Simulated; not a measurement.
N2: geometry relaxation

- system: N2
- method: RKS PBE0-D4/def2-TZVP

Figures and captions count atoms from 1; the log counts them from 0 in places.

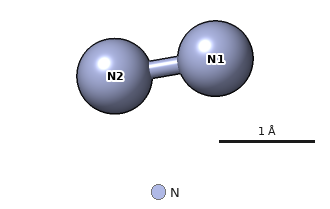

Figure 1. The starting structure (ball-and-stick view, seen at an oblique angle; atoms are numbered from 1 in the order of the input).

## The input
```yaml
crystal:
  periodic: [false, false, false]
  atoms:
    - {symbol: N, position_ang: [-0.528071, -0.321616, -2.174354]}
    - {symbol: N, position_ang: [-0.108523, -0.466551, -3.168311]}
basis:
  gaussian: {orbitals: def2-TZVP}
hamiltonian: {xc: pbe0, dispersion: d4}
relax: {f_tol: 0.005, max_steps: 200}
```

Hardware: 4 threads of Intel Xeon, 31 GiB of memory available, shared host.

Launched with:
```bash
dft run in.yaml --threads 4 --pin off --events-out ev --progress --plain --max-ram 9574MiB
```

## What the program printed
```
Functional definition: PBE0
  name "PBE0"
  cite "Adamo & Barone, J. Chem. Phys. 110, 6158 (1999) doi:10.1063/1.478522"
  cite "Perdew, Burke & Ernzerhof, Phys. Rev. Lett. 77, 3865 (1996) doi:10.1103/PhysRevLett.77.3865"
  parent pbe
  parameter a = 0.25
  parameter kappa = 0.804
  parameter beta = 0.06672455060314922
  exchange = (1 - a)*pbe_x(kappa = kappa, mu = beta*pi^2/3) + a*exact_x
  correlation = pbe_c(beta = beta)
310 factors; their error is unknown
mean field evaluation 1: about -2977.2058 eV, gradient 2.3e1 eV
mean field evaluation 2: about -2977.7414 eV, gradient 1.5e1 eV
mean field evaluation 4: about -2978.1694 eV, gradient 6.8e-2 eV
mean field evaluation 8: about -2978.1853 eV, gradient 3.4e-3 eV
mean field -2978.18534036 eV, -109.4462925719 hartree, gradient 3.8e-6 eV, S^2 0.000000; 0 other end points of the search recorded, 0 dependent functions left out
the calculation of the forces begins
reference -2978.18535608 eV, -109.4462931495 hartree; 7, 7 occupied and 55, 55 virtual orbitals, 310 factors
relax step   1: F+E_penalty+E_count = -2978.19332964 eV  Δ(F+E_penalty+E_count) = +0.000e0 eV  max|allowed force component| = 1.329e-1 eV/Å  Δτ_max = 0.0000 Å  (22 SCF iters, accepted)
these checks for a lower state are left out or cut short: starts, cluster_reference, orbital_swaps, neighbouring_geometries, increment
310 factors; their error is unknown
mean field evaluation 16: about -2978.1853 eV, gradient 2.5e-1 eV
mean field -2978.18540441 eV, -109.4462949256 hartree, gradient 4.7e-6 eV, S^2 0.000000; 0 other end points of the search recorded, 0 dependent functions left out
the calculation of the forces begins
reference -2978.18542013 eV, -109.4462955033 hartree; 7, 7 occupied and 55, 55 virtual orbitals, 310 factors
relax step   2: F+E_penalty+E_count = -2978.19339366 eV  Δ(F+E_penalty+E_count) = -6.402e-5 eV  max|allowed force component| = 2.478e-2 eV/Å  Δτ_max = 0.0005 Å  (28 SCF iters, accepted)
these checks for a lower state are left out or cut short: starts, cluster_reference, orbital_swaps, neighbouring_geometries, increment
310 factors; their error is unknown
mean field -2978.18540673 eV, -109.4462950107 hartree, gradient 4.7e-6 eV, S^2 0.000000; 0 other end points of the search recorded, 0 dependent functions left out
the calculation of the forces begins
reference -2978.18542245 eV, -109.4462955884 hartree; 7, 7 occupied and 55, 55 virtual orbitals, 310 factors
relax step   3: F+E_penalty+E_count = -2978.19339598 eV  Δ(F+E_penalty+E_count) = -2.319e-6 eV  max|allowed force component| = 5.099e-5 eV/Å  Δτ_max = 0.0001 Å  (28 SCF iters, accepted)
310 factors; their error is unknown
mean field evaluation 32: about -2978.1853 eV, gradient 2.5e-1 eV
```

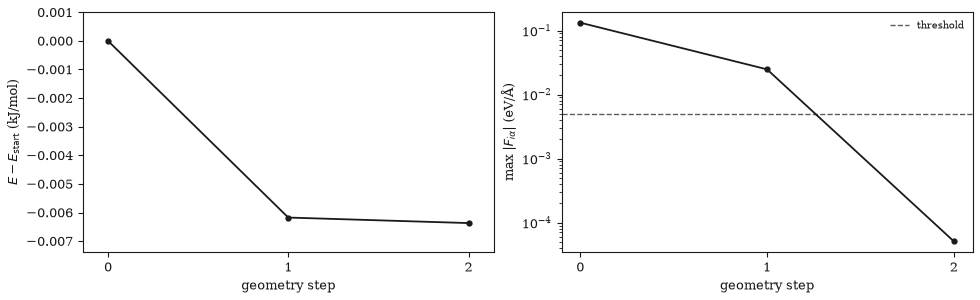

Figure 2. Progress of the relaxation, step by step (the first geometry is step 0 here and step 1 in the log). No atom moves by more than 0.005 Å after the best rigid fit. After 2 geometry steps the energy has fallen by 0.01 kJ/mol. Largest force component: 0.13 eV/Å at the start, under 0.0001 eV/Å at the end.

```
mean field -2978.18540673 eV, -109.4462950107 hartree, gradient 4.7e-6 eV, S^2 0.000000; 1 other end points of the search recorded, 0 dependent functions left out
the calculation of the forces begins
reference -2978.18542245 eV, -109.4462955884 hartree; 7, 7 occupied and 55, 55 virtual orbitals, 310 factors
Total energy: -2978.19341170 eV, -109.4465891880 hartree
Atom 0 at    -0.528247    -0.321555    -2.173937 Å, force     0.000022    -0.000007    -0.000051 eV/Å
Atom 1 at    -0.108347    -0.466612    -3.168728 Å, force    -0.000022     0.000007     0.000051 eV/Å
Dipole moment:    -0.000000    -0.000000     0.000000 e Å
```

## Trajectory as extended XYZ (Å, eV, eV/Å), 3 frames, from step=1 to step=3
```
2
Properties=species:S:1:pos:R:3:forces:R:3 step=1 energy=-2978.19333
N    -0.5281   -0.3216   -2.1744   -0.0561   0.0194   0.1329
N    -0.1085   -0.4666   -3.1683    0.0561  -0.0194  -0.1329
2
Properties=species:S:1:pos:R:3:forces:R:3 step=2 energy=-2978.19339
N    -0.5283   -0.3215   -2.1739    0.0105  -0.0036  -0.0248
N    -0.1083   -0.4666   -3.1688   -0.0105   0.0036   0.0248
2
Properties=species:S:1:pos:R:3:forces:R:3 step=3 energy=-2978.19340
N    -0.5282   -0.3216   -2.1739    0.0000   0.0000  -0.0001
N    -0.1083   -0.4666   -3.1687    0.0000   0.0000   0.0001
```

## Results in brief

```csv
quantity,value
outcome,converged
total energy,−2978.1934 eV
mean-field energy,−2978.1854 eV
dispersion energy,−0.0080 eV
SCF solution under orbital rotations,stable
largest force (length of the vector) at the end,under 0.001 eV/Å
dipole moment,0.00 D
wall time,0.55 s (CPU time 1.5 s)
peak memory,0.44 GiB
```
